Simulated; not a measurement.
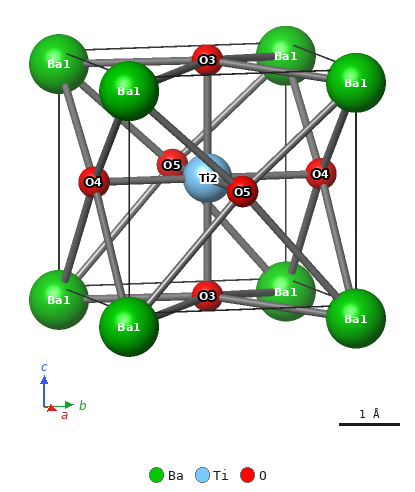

Figure 1. The structure (ball-and-stick view of the cell of the calculation, seen slightly off an axis; atoms are numbered from 1 in the order of the input). An atom can appear more than once, as a periodic image.

## Single-point calculation of BaTiO3

- system: BaTiO3 (P4mm, 5 atoms in the cell)
- method: DFT r2SCAN, scalar-relativistic, plane waves, PAW, no spin polarisation

The structure derives from an entry of the Crystallography Open Database. It belongs to a series of runs on one base structure; here: atom 1 (Ba) moved by (+0.000, -0.225) A along y and z. Figures and captions count atoms from 1; the log counts them from 0 in places.

Input file
```yaml
crystal:
  lattice:
    - [3.9939696204, 0.0, 0.0]
    - [0.0, 3.9939696204, 0.0]
    - [0.0, 0.0, 3.9941038383]
  atoms:
    - { symbol: Ba, position: [0.0, 0.0, -0.0563330372] }
    - { symbol: Ti, position: [0.5, 0.5, 0.5] }
    - { symbol: O, position: [0.5, 0.5, 0.0] }
    - { symbol: O, position: [0.5, 0.0, 0.5] }
    - { symbol: O, position: [0.0, 0.5, 0.5] }
basis:
  ecutwfc: 500
kpoints:
  mp_grid: { grid: [8, 8, 8] }
hamiltonian:
  xc: r2scan
scf:
  occupations: { method: gaussian, width: 0.05 }
output:
  forces: true
  stress: true
  eigenvalues: true
  write_density: true
  write_potential: true
  elf: true
  volumetric_format: npy
```

Run as:
```bash
dft run input.yaml --threads 2 --pin off --max-ram 5120MiB --backend cpu --events-out ev --progress --plain --runs-dir out
```

Output
```
Engine: dft, aarch64-unknown-linux-gnu
Pseudopotentials: kind: paw
Pseudopotential: Ba, paw, valence charge 10, recommended cutoff 500 eV (meta_gga), Ba.paw
Pseudopotential: Ti, paw, valence charge 12, recommended cutoff 500 eV (meta_gga), Ti.paw
Pseudopotential: O, paw, valence charge 6, recommended cutoff 500 eV (meta_gga), O.paw
Functional definition: r2SCAN
  parameter k0 = 0.174
  parameter k1 = 0.065
  parameter a1 = 4.9479
  exchange = r2scan_x(k0 = k0, k1 = k1, a1 = a1)
  correlation = r2scan_c
Crystal: 5 atoms, lattice volume = 63.713 Å³
Basis set: ecut = 500 eV, 1647 PW (Γ), exchange–correlation on 120×120×120 points (64 copies of the dense FFT grid, shifted against one another)
Bands: 25, of which v1, the nominal top of the filled ones, is band 20 counted from 1 (19 counted from 0)
Symmetry: 8 space group operations
Space group: P4mm (ITA 99), of the structure as read, at distance tolerance 4.0e-5 Å
k-points: 75 of 512 (time reversal used)
Non-local potential: Ba, projectors of the file, l = 0: 3, l = 1: 2, l = 2: 2, l = 3: 2
Non-local potential: Ti, projectors of the file, l = 0: 3, l = 1: 2, l = 2: 3, l = 3: 1
Non-local potential: O, projectors of the file, l = 0: 2, l = 1: 2, l = 2: 1
PAW form: soft (Blöchl's): semilocal exchange-correlation on the pseudo side does not see the compensation charge
PAW frozen core: Ba, regenerated for the run's functional (the file was generated under x = pbe(κ = 0.804, μ = 0.2195149727645171), c = pbe(β = 0.06672455060314922))
PAW frozen core: Ti, regenerated for the run's functional (the file was generated under x = pbe(κ = 0.804, μ = 0.2195149727645171), c = pbe(β = 0.06672455060314922))
PAW frozen core: O, regenerated for the run's functional (the file was generated under x = pbe(κ = 0.804, μ = 0.2195149727645171), c = pbe(β = 0.06672455060314922))
PAW one-centre angular grid: Ba, 302 points (default); XC on 160 Gauss nodes
PAW one-centre angular grid: Ti, 590 points (default); XC on 160 Gauss nodes
PAW one-centre angular grid: O, 302 points (default); XC on 160 Gauss nodes
Initial density: superposition of atomic densities (neutral atoms: chi_scale 0, normalization atom), corrected by the library's trained network
Initial wavefunctions: pseudopotential atomic-orbital guess
Functional: x = r2scan, c = r2scan; τ floored in thin density (d = 2e-4 eV/Å³)
SCF iter   1: F=—  HF=-10183.518481 eV  |F-HF|=—  |Δ(HF+E_count)|=         —  Δρ=2.20e-2  dr2=3.87e-1  dr2_τ=2.46e-1  ethr=1.77e-3  ⟨swp⟩=6.2  Hψ=9453  notcnv=0
preconditioner: auto → Resta (q_TF=auto, 2.525 Å⁻¹)  ε∞=5.1  [insulator: Δε(μ)=2.640 eV  Ē_g=12.921 eV  σ=0.050 eV  W_gap=1.00  n_scr=18 (ndim 8)  ℏωp=26.3 eV  f_vac=0.000  D(μ)=0.00/eV (n_scr^D=0)  ε∞_Penn≈5.1]
SCF iter   2: F=—  HF=-10183.627289 eV  |F-HF|=—  |Δ(HF+E_count)|=   1.09e-1  Δρ=1.13e-2  dr2=4.98e-2  dr2_τ=2.10e-2  ethr=9.68e-4  ⟨swp⟩=3.4  Hψ=4159  notcnv=0  defer=75
SCF iter   3: F=—  HF=-10183.620796 eV  |F-HF|=—  |Δ(HF+E_count)|=   6.49e-3  Δρ=3.67e-3  dr2=5.73e-3  dr2_τ=4.32e-4  ethr=1.24e-4  ⟨swp⟩=2.0  Hψ=2779  notcnv=0  defer=75
SCF iter   4: F=—  HF=-10183.620082 eV  |F-HF|=—  |Δ(HF+E_count)|=   7.14e-4  Δρ=1.55e-3  dr2=1.12e-3  dr2_τ=1.65e-4  ethr=1.43e-5  ⟨swp⟩=2.0  Hψ=3247  notcnv=0  defer=75
SCF iter   5: F=—  HF=-10183.619916 eV  |F-HF|=—  |Δ(HF+E_count)|=   1.66e-4  Δρ=3.32e-4  dr2=5.52e-5  dr2_τ=4.14e-6  ethr=2.81e-6  ⟨swp⟩=2.5  Hψ=2647  notcnv=0  defer=75
SCF iter   6: F=—  HF=-10183.619918 eV  |F-HF|=—  |Δ(HF+E_count)|=   2.42e-6  Δρ=9.96e-5  dr2=6.50e-6  dr2_τ=5.92e-7  ethr=1.38e-7  ⟨swp⟩=2.1  Hψ=2760  notcnv=0  defer=75
SCF iter   7: F=—  HF=-10183.619918 eV  |F-HF|=—  |Δ(HF+E_count)|=   6.49e-7  Δρ=4.48e-5  dr2=1.34e-6  dr2_τ=1.10e-7  ethr=1.62e-8  ⟨swp⟩=2.0  Hψ=2508  notcnv=0  defer=75
SCF iter   8: F=-10183.619918 eV  HF=-10183.619918 eV  |F-HF|=2.69e-8  |Δ(HF+E_count)|=   1.71e-7  Δρ=8.05e-6  dr2=4.28e-8  dr2_τ=4.86e-9  ethr=2.50e-10  ⟨swp⟩=11.7  Hψ=15175  notcnv=0
SCF 1 converged in 8 iterations: F = -10183.619918 eV  dr2 = 4.28e-8
  greatest PAW one-centre occupation: 0.999 electrons in one spin orbital (limit 2), on the Ti atom at site 1 (counted from 0), in its partial waves of l = 0
```

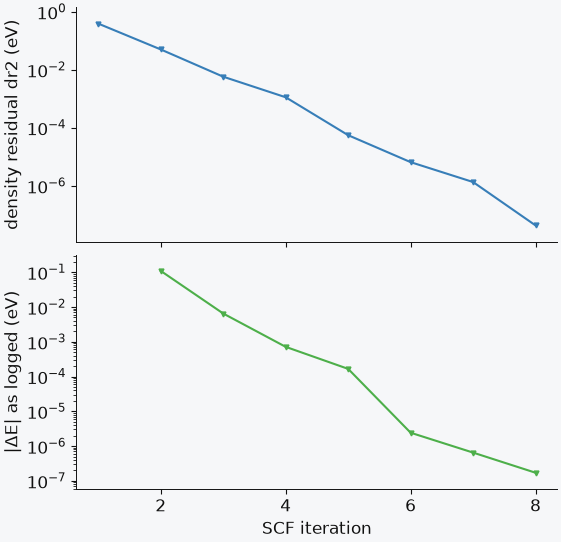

Figure 2. Convergence of the self-consistent field: density residual dr2 and size of the energy change against the SCF iteration. The residual falls at every step.

```
SCF converged after 8 iterations
Free energy (F): -10183.619918 eV
Harris-Foulkes:  -10183.619918 eV  (|F-HF|=2.69e-8)
Internal energy: -10183.619918 eV  (E = F + TS)
E sigma→0 (E₀):  -10183.619918 eV
Fermi energy:    11.117690 eV
--- Per-component energies (eV) ---
  E_band       = -171.214048
  E_kinetic    = 974.842629
  E_local      = -2097.831961  (includes V_loc(G=0)·N_el)
  E_nonlocal   = 199.538572
  E_hartree    = 820.517520
  E_xc         = -475.696966
  E_vxc        = -604.735338  (∫ρ·V_xc dr)
  E_paw        = -6784.988888  (= ΣΔE_a)
  E_vpaw       = -320.802848  (= ΣTr[D̂ρ^β])
  E_aug_tail   = 0.002995  (compensation charges beyond the density's cutoff)
  E_vtau       = 36.737606  (kinetic-family band-sum trace: ∫τ·v_τ [+ j·A + Jᵃ·Aᵃ] dr)
  E_ewald      = -2819.724953
  E_core_change = -0.278864  (= ΣΔE_core)
  E_smearing   = -0.000000  (= −TS)
  E_closure    = 0.000000  (closes the sum)
  Σ components = -10183.619918   (vs F -10183.619918, Δ=0.00e0)
--- Forces (eV/Å), atoms counted from 1 ---
  atom   1  Ba     0.00000000     0.00000000     1.57582542
  atom   2  Ti    -0.00000000     0.00000000    -0.80802553
  atom   3  O      0.00000000     0.00000000    -0.30839723
  atom   4  O      0.00000000     0.00000000    -0.22968434
  atom   5  O     -0.00000000     0.00000000    -0.22968434
  max |Σ_I F_I| component: 3.40e-5 eV/Å
--- Stress (GPa, compression-positive) ---
        1.835323       0.000000      -0.000000
        0.000000       1.835323       0.000000
       -0.000000       0.000000       0.995862
  P = ⅓ Tr σ = 1.5555 GPa (15.555 kbar)
--- Band table (eV; the first three rows and the last of 75) ---
  k-point 0: bands = ["-48.7859", "-23.9351", "-23.9351", "-23.9230", "-15.1669", "-7.7829", "-7.2147", "-7.1622", "0.0275", "0.0275", "0.1358", "7.6798", "7.7411", "7.7411", "8.8363", "8.8538", "8.8538", "9.9095", "9.9400", "9.9400", "12.1802", "12.2432", "12.2432", "14.3315", "14.3469"]
  k-point 1: bands = ["-48.7858", "-23.9348", "-23.9348", "-23.9315", "-15.1473", "-7.8004", "-7.2103", "-7.1334", "0.0529", "0.0529", "0.1888", "7.4314", "7.6953", "7.6953", "8.7084", "8.7084", "8.7199", "9.5167", "9.8231", "9.8231", "12.1970", "12.5413", "12.5413", "14.3325", "14.7944"]
  k-point 2: bands = ["-48.7855", "-23.9520", "-23.9340", "-23.9340", "-15.0991", "-7.8834", "-7.1998", "-7.0152", "0.1157", "0.1157", "0.3159", "6.8240", "7.5424", "7.5424", "8.4583", "8.4583", "8.4611", "8.8269", "9.5937", "9.5937", "12.2383", "13.1654", "13.1654", "14.3344", "15.6164"]
  k-point 74: bands = ["-48.7831", "-23.9876", "-23.9876", "-23.9746", "-14.8572", "-6.9817", "-6.9817", "-6.8530", "-0.7199", "-0.6221", "-0.6221", "5.4769", "6.0674", "6.1045", "7.7304", "7.7304", "7.7732", "9.9394", "10.0499", "10.0499", "14.6225", "14.6225", "14.6230", "17.6691", "17.7298"]
```

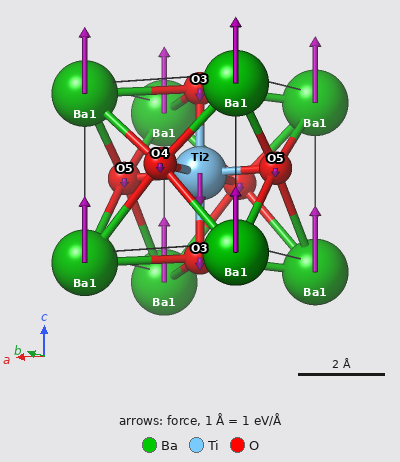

Figure 3. Forces on the atoms as pink arrows (ball-and-stick view of the cell of the calculation, seen at an oblique angle; atoms are numbered from 1 in the order of the input). The largest act on Ba1 (1.58 eV/Å); Ti2 (0.81 eV/Å). The geometry is not a stationary point of this energy.

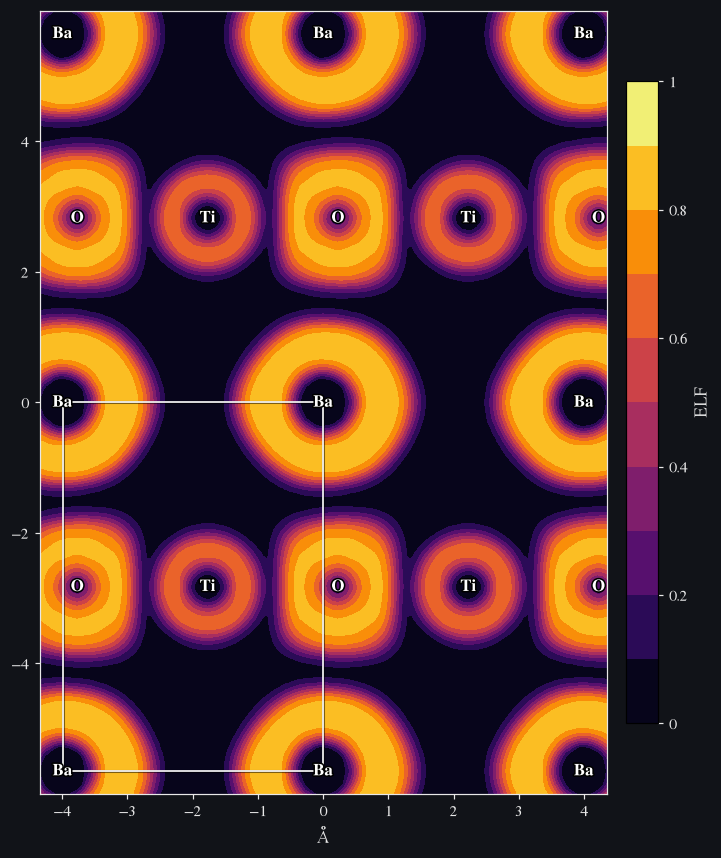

Figure 4. Electron localisation function on the (110) plane of the conventional cell. Atoms in the plane: Ba, Ti and O. Ti–O (2.00 Å): the ELF is about 0.20 at the midpoint. Ba–O (2.83 Å): the ELF is about 0.10 at the midpoint, as expected for ionic bonding with no shared pair. The strong features right at Ba and Ti lie inside the PAW spheres (semicore, d or f shells) and say nothing about bonding. Core electrons are frozen (PAW), so the fields are smoothed inside the atomic spheres.

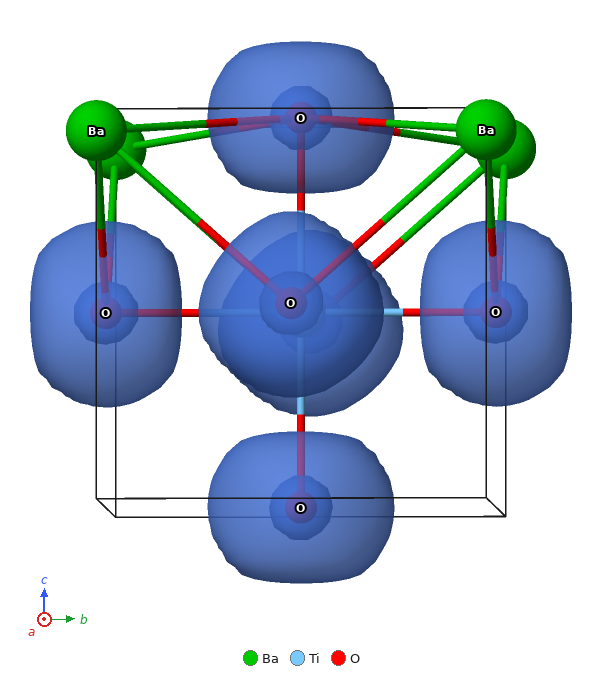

Figure 5. Isosurface of the electron localisation function at 0.65 (blue), seen at an oblique angle. Core shells and regions of very low density are left out. Sticks mark near contacts. The outline is the cell set on symmetry axes. Along the contacts the grid gives the following. Ti–O (2.00 Å): the ELF is about 0.20 at the midpoint.

Key numbers

| quantity | value |
| --- | --- |
| outcome | converged |
| space group (tolerance 0.01 Å) | P4mm (99) |
| electrons treated | 40 |
| free energy | −10183.6199 eV |
| Fermi energy | 11.118 eV |
| gap on the k-point mesh | 2.13 eV |
| pressure | 1.56 GPa |
| largest force (length of the vector) | 1.576 eV/Å |
| hardware | 2 threads of Arm Neoverse V2, 24 GiB of memory available, shared host |
| wall time | 16 s (CPU time 31 s) |
| peak memory | 0.49 GiB |
